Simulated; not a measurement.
# BN (P6_3mc): H_i (6-fold void), q = 0, part 2 of 2

How does the lattice of BN (P6_3mc) respond to H_i (6-fold void) at charge 0, and which states lie at the filling edge? The model is a cell of 128 host atoms with 1 H put in.

Plane-wave PAW DFT, r2SCAN; relaxation and single points of a defect supercell.

So far: The starting structure; Geometry, r2SCAN.

## Step 3: Levels and charges at this geometry

Level of this step: plane-wave PAW DFT, r2SCAN; single point of a neutral defect supercell on the structure relaxed with r2SCAN; PAW set soft_1.

The relaxed structure is kept and the sampling changed to a 2×2×2 shifted mesh. This run also reports how far each state near the gap is spread, and the spin density at the nuclei.

The sampling is now a 2×2×2 shifted mesh.

File q0_M1.point/input.yaml:

```yaml
crystal:
  checkpoint: "../q0_M1.relax.run"
  host: checkpoint
basis:
  ecutwfc: 500
  xc_grid: 2
hamiltonian:
  xc: r2scan
  pseudopotentials: { kind: paw, paw: { folder: soft_1 } }
kpoints:
  mp_grid: { grid: [2, 2, 2], shift: [0.5, 0.5, 0.5] }
magnetization:
  spin_polarized: true
  initial_magnetization: 1
  spin_locking: { lock_magnetization: hard }
scf:
  occupations: { method: fermi_dirac, width: 0.01 }
  max_iter: 80
output:
  forces: true
  eigenvalues: true
  charged_corrections:
    epsilon: [4.59, 4.59, 4.76]
    static_epsilon: [6.67, 6.67, 7.23]
    defect_position: [0.047, 0.047, 0.0]
  eigenstates: { localisation: true }
  populations: true
  efg: {}
checkpoint:
  read: "../q0_M1.relax.run"
  write: "../q0_M1.point.run"
  compress: false
  write_wavefunctions: false
  write_every: 100000
```

Run with:

```bash
> dft run input.yaml --threads 8 --pin off --max-ram 22609MiB --backend cpu --events-out ev --progress --plain --runs-dir out
```

Numbers of over 12 decimals in the logs are rounded to 6 here.

The program printed:

```text
[...]
crystal.checkpoint: the structure is that of <dir>, a `relax` run, at its step 5: its result, under r2scan at a charge of 0 e; 129 atoms read, 0 with a starting moment; crystal.structure_sha256 for this input is
[...]
Crystal: 129 atoms, lattice volume = 754.123 Å³
Basis set: ecut = 500 eV, 19137 PW (Γ), exchange–correlation on 180×180×144 points (8 copies of the dense FFT grid, shifted against one another)
Bands: 386, of which v1, the nominal top of the filled ones, is band 257 counted from 1 (256 counted from 0)
Symmetry: 1 space group operations
[...]
k-points: 4 of 8 (time reversal used)
[...]
Stability of the state it starts from, as read at its close in the collinear treatment: not read, because the mixer in use, unlike msr1, does not test its closes by its own steps (another_mixer); its run was given moments
Starting moments: Σ|m| = 1 μB on 129 of 129 sites; this step starts from the density that it was given
[...]
SCF iter   8: F=-34824.784314 eV  HF=-34824.784314 eV  |F-HF|=9.28e-9  |Δ(HF+E_count)|=   6.88e-8  Δρ=8.29e-7 (↑8.07e-7 ↓8.29e-7)  dr2=8.70e-9  dr2_τ=1.60e-10  dr2_m=4.65e-10  M=1.000 μB ∫|m|=1.127 μB  ethr=1.20e-11  ⟨swp⟩=3.1  Hψ=7039  notcnv=0
SCF 1 converged in 8 iterations: F = -34824.784314 eV  dr2 = 8.70e-9
[...]
this state was not tested for a lower state beside it, because the mixer in use, unlike msr1, does not test its closes by its own steps (another_mixer; see scf.mixing.algorithm and scf.lower_state_search)
SCF converged after 8 iterations
Magnetization: 1.0000 μB (257.0000 up, 256.0000 down)
Absolute magnetization: 1.1283 μB (∫|ρ↑−ρ↓|, with the PAW one-centre terms)
[...]
Per-site moments (μB) at R_I (Å): [(-0.00250493, 0.645927), (0.000212714, 0.643769), (1.51870231430865e-5, 0.643296), [... 126 left out ...]
Free energy (F): -34824.784314 eV
[...]
Internal energy: -34824.784314 eV  (E = F + TS)
E sigma→0 (E₀):  -34824.784314 eV
Fermi energy:    14.145733 (↑ 15.106977, ↓ 13.284638) eV
[...]
--- Forces (eV/Å), atoms counted from 1 ---
  atom   1  B      0.03985200    -0.01677336    -0.00585218
  atom   2  B      0.03899406    -0.02331573    -0.01592610
  [... 2 atoms left out ...]
  atom   5  B     -0.03838488     0.02095997    -0.01287839
  atom   6  B     -0.03368799     0.01795575    -0.01606548
  [... 2 atoms left out ...]
  atom   9  N      0.02112557    -0.01198748    -0.00148776
  [... 1 atom left out ...]
  atom  11  N      0.04055491    -0.02866484     0.01094717
  [... 46 atoms left out ...]
  atom  58  N      0.04548210    -0.01830071     0.01143601
  [... 8 atoms left out ...]
  atom  67  B      0.03096843    -0.01801085    -0.00989745
  [... 19 atoms left out ...]
  atom  87  B     -0.03030945     0.02108290    -0.01683256
  [... 28 atoms left out ...]
  atom 116  B      0.03859625    -0.02355742    -0.00713648
  [... 12 atoms left out ...]
  atom 129  H     -0.00234308    -0.00099340    -0.01885323
  max |Σ_I F_I| component: 2.13e-3 eV/Å
--- PAW observables at the nuclei: V_zz in 10²¹ V/m², potentials from the cell's mean, atoms counted from 1 ---
  atom   1  B  V_zz =    +0.148615   η = 0.7706   by run symmetry: allowed
            electrostatic potential = -326.997952 V   contact ρ = 484.686911 e/Å³   contact ρ_s (e/Å³): all electrons -0.035604, valence -0.039582
  [... 6 lines on atoms farther from the defect left out ...]
  atom   5  B  V_zz =    -0.090862   η = 0.2858   by run symmetry: allowed
[...]
atom   6  B  V_zz =    -0.114376   η = 0.4452   by run symmetry: allowed
[...]
atom   9  N  V_zz =    +0.613210   η = 0.1121   by run symmetry: allowed
[...]
atom  11  N  V_zz =    +0.604592   η = 0.1421   by run symmetry: allowed
[...]
atom  58  N  V_zz =    +0.603259   η = 0.1427   by run symmetry: allowed
[...]
atom  67  B  V_zz =    +0.149284   η = 0.5141   by run symmetry: allowed
[...]
atom  87  B  V_zz =    -0.114347   η = 0.4434   by run symmetry: allowed
[...]
atom 116  B  V_zz =    +0.148097   η = 0.7840   by run symmetry: allowed
[...]
atom 129  H  V_zz =    -0.245953   η = 0.0337   by run symmetry: allowed
[...]
--- Band table (eV; the first three rows and the last of 8) ---
[...]
[... further k-points left out ...]
--- Löwdin populations: 129 sites ---
  site symbol       q [e]    m [muB]
     0      B      2.6793    -0.0009
     1      B      2.6463     0.0004
  [... 2 atoms left out ...]
     4      B      2.6541     0.0042
     5      B      2.6542     0.0044
  [... 2 atoms left out ...]
     8      N      5.3197     0.0282
  [... 1 atom left out ...]
    10      N      5.3199     0.0281
  [... 46 atoms left out ...]
    57      N      5.3199     0.0280
  [... 8 atoms left out ...]
    66      B      2.6797    -0.0007
  [... 19 atoms left out ...]
    86      B      2.6542     0.0044
  [... 28 atoms left out ...]
   115      B      2.6793    -0.0009
  [... 12 atoms left out ...]
   128      H      0.8629     0.5621
  spilling = 0.003997 (of n_electrons = 513.000000)
```

The job ended after 4.9 min (8 threads of Arm Neoverse V2, shared host; peak memory 13 GiB).

Reading the cycles: dr2 is the Hartree energy of the density residual (eV), the measure of convergence; HF is the Harris–Foulkes estimate of the energy, which meets the free energy F at convergence.

Under r2SCAN at a 2×2×2 shifted mesh the largest force component on this structure is 0.06 eV/Å.

From eigenstates.tsv, first k-point; energies on the run's zero. The participation number counts the atoms that a state is spread over, of 129; bands count from 0.

```csv
spin,band,energy (eV),occupation,participation,largest share on,share
down,250,9.953,1.00,70.2,N59,0.02
down,251,9.958,1.00,69.9,N90,0.02
down,252,10.332,1.00,91.0,N105,0.02
down,253,10.340,1.00,89.6,N45,0.02
down,254,10.735,1.00,65.6,N79,0.02
down,255,10.739,1.00,65.0,N46,0.03
down,256,15.520,0.00,6.1,H129,0.39
down,257,17.672,0.00,126.2,B1,0.01
down,258,17.854,0.00,118.8,B35,0.02
down,259,18.433,0.00,111.3,B5,0.02
down,260,18.488,0.00,103.9,B2,0.02
up,251,9.951,1.00,70.1,N76,0.02
up,252,10.316,1.00,90.6,N105,0.02
up,253,10.332,1.00,88.2,N76,0.02
up,254,10.722,1.00,65.4,N108,0.03
up,255,10.732,1.00,65.3,N41,0.02
up,256,12.853,1.00,5.8,H129,0.39
up,257,17.666,0.00,126.2,B1,0.01
up,258,17.804,0.00,121.0,B35,0.02
up,259,18.424,0.00,111.1,B5,0.02
up,260,18.476,0.00,105.7,B2,0.02
up,261,18.631,0.00,103.8,B53,0.02
```

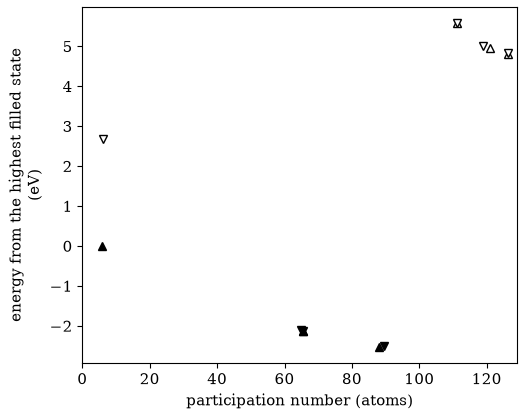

States next to the filling edge at the first k-point: energy against spread. Filled marks are occupied, open marks empty; triangles up and down are the spins.

Under r2SCAN at the first k-point of a 2×2×2 shifted mesh, the highest filled state is spin up, spread over 6 of 129 atoms, and the lowest empty one, 2.67 eV above it, is spin down, spread over 6 of 129 atoms.

Löwdin populations of the atoms near the centre, and their excess over far atoms of the same element, which can also hold differences between inequivalent host sites (the log counts sites from 0):

```
atom  distance from the centre (Å)  electrons  excess
H129                          0.17      0.863       -
B116                          1.66      2.679   0.032
  B1                          1.66      2.679   0.032
 B67                          1.67      2.680   0.032
 N58                          1.69      5.320  -0.001
 N11                          1.69      5.320  -0.001
  N9                          1.69      5.320  -0.001
  B5                          1.99      2.654   0.006
```

The largest moments in the atoms' spheres: H129 0.45, N13 0.04, N128 0.04, N46 0.04, N9 0.03, N11 0.03 μB.

Contact couplings A = (2/3) μ0 ge μB gN μN ρs / (2S h), for each element's most abundant magnetic isotope:

```csv
atom,isotope,distance from the centre (Å),contact spin density (e/Å³),A (MHz)
H129,1H,0.17,2.20,1459.3
B72,11B,3.24,0.104,22.2
B24,11B,3.23,0.104,22.1
B120,11B,3.23,0.104,22.0
N13,14N,2.01,0.457,21.9
N128,14N,2.01,0.456,21.8
N46,14N,2.00,0.452,21.6
N9,14N,1.69,0.415,19.9
N11,14N,1.69,0.412,19.7
N58,14N,1.69,0.411,19.7
```

From the caveats of place-levels on the r2SCAN run of this state at a 2×2×2 shifted mesh, each cut to its opening words:

- charge 0 (1 μB): flagged: stability check not made

## Step 4: Outcome

```yaml
charge: 0
total_moment: 1.00 μB, locked in the input
energy_gained_in_the_first_finished_relaxation_of_this_state_as_set_up: 5.86 eV, from the start as set up
largest_displacement_from_the_places_given_at_the_start: 0.17 Å
neighbours_of_h129: B 1.59, B 1.59, B 1.59, N 1.78, N 1.78, N 1.78 Å
highest_filled_state_at_the_first_k_point: spin up, spread over 6 of 129 atoms
lowest_empty_state_at_the_first_k_point: 2.67 eV above it, spin down, spread over 6 of 129 atoms
largest_moment_in_an_atom_s_sphere: 0.45 μB on H129
largest_contact_hyperfine_coupling: 1459 MHz (1H, H129)
```

What this shows: At charge 0 the cell relaxes by 5.86 eV from its start (a figure that depends in part on that start) in its first finished relaxation; after the last one (r2SCAN) atoms stand up to 0.17 Å from the places given at the start; at the first k-point the highest filled state is spread over 6 of 129 atoms and the lowest empty one lies 2.67 eV above it. place-levels (r2SCAN) holds charge 0 at 1 μB, and puts (+1/0) at 3.15 eV (no change of the lowest state) and (0/−1) at 2.98 eV (no change of the lowest state) above the valence top, with a gap of 5.72 eV. The energy fell by 5.863 eV from the randomly displaced start; against the sites as typed, H129 ends farthest off, by 0.17 Å, once the mean shift is taken out. What this leaves open: r2SCAN makes the gap too small and tends to spread out bound carriers.

[Logs are printed without paths, hosts, clocks, repeated set-up lines and the standing remarks that a program may print on its own settings, such as how far it seeks lower states.]

[Hosts, paths, dates, database ids (printed as entryN), source tags and the programs' standing remarks are cut or masked in the printed files.]

[A defect's name tells the site on which it was built; relaxed atoms can leave that site.]

[For some hosts the program warned that the k-mesh of the response run may be too coarse for force constants and the static dielectric constant; such warnings are not shown here.]
